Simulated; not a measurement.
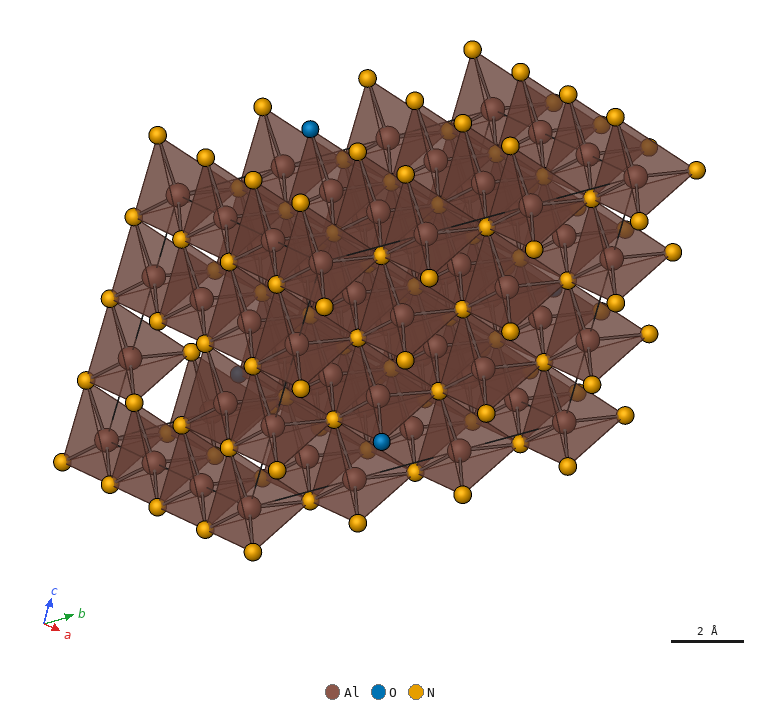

The structure as given in the input (polyhedral view of the cell of the calculation, seen slightly off an axis; polyhedra are completed across the faces of the cell).

Single-point calculation, with input and output: Al₂₇N₂₆O (part 1 of 2)

System: Al₂₇N₂₆O (defect cell, 54 atoms in the cell).
Method: DFT PBE, scalar-relativistic, plane waves, PAW, spin-polarised.

The structure derives from a Materials Project entry.

Input:
```yaml
crystal:
  lattice:
    - [0.0, 6.551981, 6.551981]
    - [6.551981, 0.0, 6.551981]
    - [6.551981, 6.551981, 0.0]
  atoms:
    - { symbol: Al, position: [-0.0001682137, 5.20489e-05, -0.0001987984] }
    - { symbol: Al, position: [-0.0009420808, -0.0006528091, 0.3340401088] }
    - { symbol: Al, position: [-0.0008065288, -0.0006444649, 0.6669809059] }
    - { symbol: Al, position: [-0.0007960593, 0.3341492704, -0.0008933958] }
    - { symbol: Al, position: [-0.008102562, 0.3360247807, 0.3357495559] }
    - { symbol: Al, position: [-0.0008317977, 0.3342350765, 0.6670105576] }
    - { symbol: Al, position: [-0.0007895909, 0.6672539029, -0.0009407863] }
    - { symbol: Al, position: [-0.000882484, 0.6671943814, 0.3339352285] }
    - { symbol: Al, position: [-0.0005127604, 0.6668269837, 0.666592633] }
    - { symbol: Al, position: [0.3340228602, -0.0006178736, -0.0008510175] }
    - { symbol: Al, position: [0.3357521468, -0.007892813, 0.3357775383] }
    - { symbol: Al, position: [0.3341166463, -0.0006389507, 0.6670002773] }
    - { symbol: Al, position: [0.3358412385, 0.3361064118, -0.0082285407] }
    - { symbol: Al, position: [0.3357981825, 0.3360558553, 0.3358084012] }
    - { symbol: Al, position: [0.3333589633, 0.3335552184, 0.6662824369] }
    - { symbol: Al, position: [0.3340676922, 0.6673053143, -0.0009494723] }
    - { symbol: Al, position: [0.3333383651, 0.6665453549, 0.3332695961] }
    - { symbol: Al, position: [0.333416898, 0.6665890055, 0.6662488304] }
    - { symbol: Al, position: [0.6669637101, -0.0005697239, -0.0009210564] }
    - { symbol: Al, position: [0.6669348704, -0.0006279418, 0.3340079055] }
    - { symbol: Al, position: [0.6666592893, -0.0003313582, 0.666609503] }
    - { symbol: Al, position: [0.6670450046, 0.3342716441, -0.0008944879] }
    - { symbol: Al, position: [0.6663216825, 0.3335106583, 0.3332868701] }
    - { symbol: Al, position: [0.6664242285, 0.3335678263, 0.6662410371] }
    - { symbol: Al, position: [0.6667038713, 0.6668010419, -0.0006047797] }
    - { symbol: Al, position: [0.66636896, 0.6665790048, 0.3332023982] }
    - { symbol: Al, position: [0.6667338459, 0.6667794901, 0.6665857942] }
    - { symbol: O, position: [0.2497687649, 0.2501487602, 0.249733592] }
    - { symbol: "N", position: [0.2494948489, 0.2496579774, 0.5823341444] }
    - { symbol: "N", position: [0.2495001002, 0.2496829068, 0.9179984998] }
    - { symbol: "N", position: [0.2494753939, 0.5825863817, 0.2493889348] }
    - { symbol: "N", position: [0.2497640009, 0.5834239693, 0.5831641252] }
    - { symbol: "N", position: [0.2495215348, 0.5826144614, 0.9179428286] }
    - { symbol: "N", position: [0.2493784578, 0.9182494152, 0.2494854318] }
    - { symbol: "N", position: [0.2495067454, 0.9183010129, 0.5823106821] }
    - { symbol: "N", position: [0.2497046075, 0.9168181623, 0.9165021318] }
    - { symbol: "N", position: [0.5823304877, 0.2496578319, 0.2494449571] }
    - { symbol: "N", position: [0.5832392974, 0.2499022622, 0.5831879263] }
    - { symbol: "N", position: [0.5823656918, 0.2497521117, 0.9179753083] }
    - { symbol: "N", position: [0.5832148211, 0.5834057009, 0.249664835] }
    - { symbol: "N", position: [0.5832882811, 0.5834490981, 0.5831055872] }
    - { symbol: "N", position: [0.583226625, 0.5834107089, 0.9164248694] }
    - { symbol: "N", position: [0.5822699014, 0.9182678046, 0.2494402776] }
    - { symbol: "N", position: [0.5832402067, 0.9166708268, 0.5831677944] }
    - { symbol: "N", position: [0.5832031025, 0.9166754939, 0.9164576081] }
    - { symbol: "N", position: [0.9180072776, 0.2496671761, 0.2494410315] }
    - { symbol: "N", position: [0.9181221463, 0.2496853912, 0.5822840178] }
    - { symbol: "N", position: [0.9165543673, 0.2498891507, 0.9165253099] }
    - { symbol: "N", position: [0.9180358224, 0.5825967845, 0.249365617] }
    - { symbol: "N", position: [0.9165537729, 0.5833822427, 0.5831341344] }
    - { symbol: "N", position: [0.9165417369, 0.5833608455, 0.9164402461] }
    - { symbol: "N", position: [0.9164656103, 0.9167482509, 0.2496855095] }
    - { symbol: "N", position: [0.916489964, 0.9166725632, 0.583192338] }
    - { symbol: "N", position: [0.9165229584, 0.9167683467, 0.9165272538] }
magnetization:
  spin_polarized: true
basis:
  ecutwfc: 420
  fft_grid_basis: typed
kpoints:
  mp_grid: { grid: [2, 2, 2] }
hamiltonian:
  xc: pbe
  pseudopotentials: { kind: paw }
scf:
  occupations: { method: gaussian, width: 0.05 }
  n_extra_bands: 20
output:
  forces: true
  stress: false
  eigenvalues: true
  bader: false
  write_density: false
  volumetric_format: npy
  populations: true
  band_densities:
    - { e_range: [-0.25, 0.25] }
    - { e_range: [-1.2, 0.0] }
    - { e_range: [0.0, 1.2] }
  dos:
    e_range: [-30, 8]
    de: 0.02
    method: { smearing: { sigma: 0.03, scheme: gaussian } }
    projected: { site_lists: { Al: [Al], "N": ["N"], O: [O] } }
checkpoint:
  read: start.run
  write: ck
  compress: false
  write_wavefunctions: false
  write_every: 100000
```

Hardware: 4 threads of Intel Xeon @ 2.50GHz (Skylake/Cascade Lake), 32 GiB of memory available, shared host.

Run as:
```bash
dft run input.yaml --threads 4 --pin off --max-ram 10240MiB --backend cpu --events-out ev --progress --plain --runs-dir out
```

Log:
```
Warning: checkpoint.read: spin seed differs: saved 05cf70416663…, current fabeab18c3a5…; the loaded state replaces the seed-built initial guess (but the starting_ns of a DFT+U solve that opens without the state's occupation matrices), so the run may converge into the producing seed's basin, or, where the symmetry group that follows from this deck's starting moments and starting_ns does not hold the saved magnetisation, lose that magnetisation at its first build. Where atoms have moved since the state was saved, this difference can also decide whether moments are moved with them. A self-consistent run of this deck without the state starts from its starting moments and, under a DFT+U term, its starting_ns
scf.n_extra_bands = 20 over 109 filled bands (N_el = 217.0): the run solves 129 bands
Engine: dft, x86_64-unknown-linux-gnu
Pseudopotentials: kind: paw
Pseudopotential: Al, paw, valence charge 3, recommended cutoff 420 eV (normal), Al.paw
Pseudopotential: O, paw, valence charge 6, recommended cutoff 420 eV (normal), O.paw
Pseudopotential: N, paw, valence charge 5, recommended cutoff 420 eV (normal), N.paw
Functional definition: PBE
  parameter kappa = 0.804
  parameter beta = 0.06672455060314922
  exchange = pbe_x(kappa = kappa, mu = beta*pi^2/3)
  correlation = pbe_c(beta = beta)
Crystal: 54 atoms, lattice volume = 562.533 Å³
Basis set: ecut = 420 eV, 10969 PW (Γ), exchange–correlation on 128×128×128 points (8 copies of the dense FFT grid, shifted against one another)
Bands: 129, of which v1, the nominal top of the filled ones, is band 109 counted from 1 (108 counted from 0)
Symmetry: 1 space group operations
Space group: P1 (ITA 1), of the structure as read, at distance tolerance 8.3e-5 Å
k-points: 8
Non-local potential: Al, projectors of the file, l = 0: 2, l = 1: 2, l = 2: 1
Non-local potential: O, projectors of the file, l = 0: 2, l = 1: 2, l = 2: 1
Non-local potential: N, projectors of the file, l = 0: 2, l = 1: 2, l = 2: 1
PAW form: soft (Blöchl's): semilocal exchange-correlation on the pseudo side does not see the compensation charge
PAW one-centre angular grid: Al, 110 points (default); XC on 64 Gauss nodes
PAW one-centre angular grid: O, 110 points (default); XC on 64 Gauss nodes
PAW one-centre angular grid: N, 110 points (default); XC on 64 Gauss nodes
Initial density: read from a saved state, or passed on in memory by an earlier SCF of this step, an earlier step, the calling program or the single point that the run made first
Stability of the state it starts from, as read at its close in the collinear treatment: not read negative (Ritz values of 1 − χ₀K, real part plus size of imaginary part, from 0.80 to 0.83, by its mixing steps under no symmetry); its run was given moments
Initial wavefunctions: pseudopotential atomic-orbital guess
Functional: x = pbe(κ = 0.804, μ = 0.2195149727645171), c = pbe(β = 0.06672455060314922)
iter 1 solved again at ethr=3.71e-8 eV; its pass at ethr=3.10e-3 eV (dr2=8.05e-5 eV) is discarded
SCF iter   1: F=—  HF=-25135.479253 eV  |F-HF|=—  |Δ(HF+E_count)|=         —  Δρ=1.74e-7 (↑1.74e-7 ↓1.36e-7)  dr2=3.71e-10  dr2_m=3.64e-11  M=0.000 μB ∫|m|=0.000 μB  β_m=0.30  ethr=3.71e-8  ⟨swp⟩=4.4  Hψ=15164  notcnv=0
eigensolver tolerance schedule: the retry pair's looser diagonalisation over-reported the residual by 216713.62 of it (diagonalisation noise at an unbounded share of the residual, at the tolerance the schedule requests for it); recorded, not acted on — ethr = c·dr2/N_el stays at c = 1.0e-1
preconditioner: auto → Resta (q_TF=auto, 2.328 Å⁻¹)  ε∞=5.3  [insulator: Δε(μ)=0.560 eV  Ē_g=11.109 eV  σ=0.050 eV  W_gap=1.00  n_scr=112 (ndim 8)  ℏωp=23.1 eV  f_vac=0.000  D(μ)=0.00/eV (n_scr^D=0)  ε∞_Penn≈5.3]
spin=Collinear: Resta preconditioning applied to the charge; magnetization (m = ρ↑ − ρ↓) channel mixes plain (no charge-response kernel on spin).
SCF iter   2: F=-25135.479253 eV  HF=-25135.479253 eV  |F-HF|=2.18e-11  |Δ(HF+E_count)|=   2.07e-8  Δρ=8.92e-8 (↑8.92e-8 ↓8.83e-8)  dr2=7.50e-11  dr2_m=2.21e-11  M=0.000 μB ∫|m|=0.000 μB  ethr=1.00e-12  ⟨swp⟩=7.7  Hψ=6919  notcnv=0
SCF 1 converged in 2 iterations: F = -25135.479253 eV  dr2 = 7.50e-11
  greatest PAW one-centre occupation: 0.862 electrons in one spin orbital (limit 2), on the O atom at site 27 (counted from 0), in its partial waves of l = 0
SCF converged after 2 iterations
Magnetization: 0.0000 μB (108.5000 up, 108.5000 down)
Absolute magnetization: 0.0000 μB (∫|ρ↑−ρ↓|, with the PAW one-centre terms)
Spin contamination: 0.0000 ħ² per cell (⟨S²⟩ above its minimum at these occupations)
Per-site moments (μB) at R_I (Å): [(-2.3292410275166497e-8, 0.7796916512244549), (3.432267162964663e-8, 0.7775595250031352), (3.4302663887113615e-8, 0.7776292679161179), (3.425784334715072e-8, 0.7777441573167716), (-8.568140645818352e-8, 0.7698873886542196), (3.433296028298409e-8, 0.7775433272177735), (3.440060319067237e-8, 0.7776480356244856), (3.4135916323563524e-8, 0.7777040456709053), (-1.565311062092972e-8, 0.7796912556546628), (3.4465254873714346e-8, 0.7776453983751545), (-8.590543645023216e-8, 0.769826970764598), (3.427553857360777e-8, 0.7774692619022534), (-8.582790644333831e-8, 0.7697975985671482), (-8.566722109344734e-8, 0.7698539860577353), (3.82817309779905e-8, 0.7797910799789364), (3.450570596081519e-8, 0.7775802121548949), (3.863952361646838e-8, 0.7798151543273392), (3.8369272404754825e-8, 0.779799259098469), (3.438031197873955e-8, 0.7775095603154097), (3.416975505316968e-8, 0.7775811123945046), (-1.5780956085317155e-8, 0.779672147451472), (3.4424041620635117e-8, 0.7775174205945274), (3.854632048848104e-8, 0.779873216952252), (3.874402519084512e-8, 0.7798301988230785), (-1.6296040375714714e-8, 0.7796947737721036), (3.85641515979661e-8, 0.7797791717414891), (-1.5828218897500624e-8, 0.7796387009829714), (-2.598898101564578e-7, 0.8047649093208291), (-2.9458924755261495e-7, 0.7698539860577353), (-2.963720155145499e-7, 0.7698975893195682), (-2.9646310078831124e-7, 0.7698734139449785), (1.1753011240831541e-7, 0.7797910799789364), (-2.950558646789237e-7, 0.7697975985671482), (-2.966885525557321e-7, 0.7698431658425142), (-2.9644808489181973e-7, 0.7698796560518031), (1.4332007267752208e-7, 0.7786563126027449), (-2.9415720472793207e-7, 0.7698810966984853), (1.1737146822480013e-7, 0.7798274818625228), (-2.959514025843614e-7, 0.7698532703701384), (1.1848018050467023e-7, 0.7797791717414891), (1.1597240992711228e-7, 0.779799259098469), (9.527965362581685e-8, 0.7775174205945274), (-2.9459085350739017e-7, 0.769826970764598), (9.645345930233681e-8, 0.7774692619022534), (9.534075118497291e-8, 0.7775095603154097), (-2.9455178705058356e-7, 0.7699426705122903), (-2.9472912608137837e-7, 0.7698873886542196), (1.4119452376658362e-7, 0.7786199670564369), (-2.944083861457487e-7, 0.7699956787885446), (9.630558890724205e-8, 0.7775433272177735), (9.68720719279187e-8, 0.7776480356244856), (1.4282930937082957e-7, 0.7787447912207119), (9.605478959988791e-8, 0.7775595250031352), (1.4362125632104864e-7, 0.7786936379434396)]
Free energy (F): -25135.479253 eV
Harris-Foulkes:  -25135.479253 eV  (|F-HF|=2.18e-11)
Internal energy: -25135.479253 eV  (E = F + TS)
E sigma→0 (E₀):  -25135.479253 eV
Fermi energy:    11.111663 eV
--- Per-component energies (eV) ---
  E_band       = 398.543148
  E_kinetic    = 4349.883714
  E_local      = -6179.511510  (includes V_loc(G=0)·N_el)
  E_nonlocal   = 1501.633110
  E_hartree    = 2152.229202
  E_xc         = -2763.301663
  E_vxc        = -2932.848686  (∫ρ·V_xc dr)
  E_paw        = -16100.519666  (= ΣΔE_a)
  E_vpaw       = -645.077242  (= ΣTr[D̂ρ^β])
  E_aug_tail   = 0.004987  (compensation charges beyond the density's cutoff)
  E_ewald      = -8095.897428
  E_smearing   = -0.000000  (= −TS)
  E_closure    = -0.000000  (closes the sum)
  Σ components = -25135.479253   (vs F -25135.479253, Δ=0.00e0)
```

The run behind this (54 atoms in its input, 2 SCF iterations) took 21 s of wall time on 4 threads of Intel Xeon Platinum 8259CL (Skylake/Cascade Lake). The machine was shared, and the program was a development build.
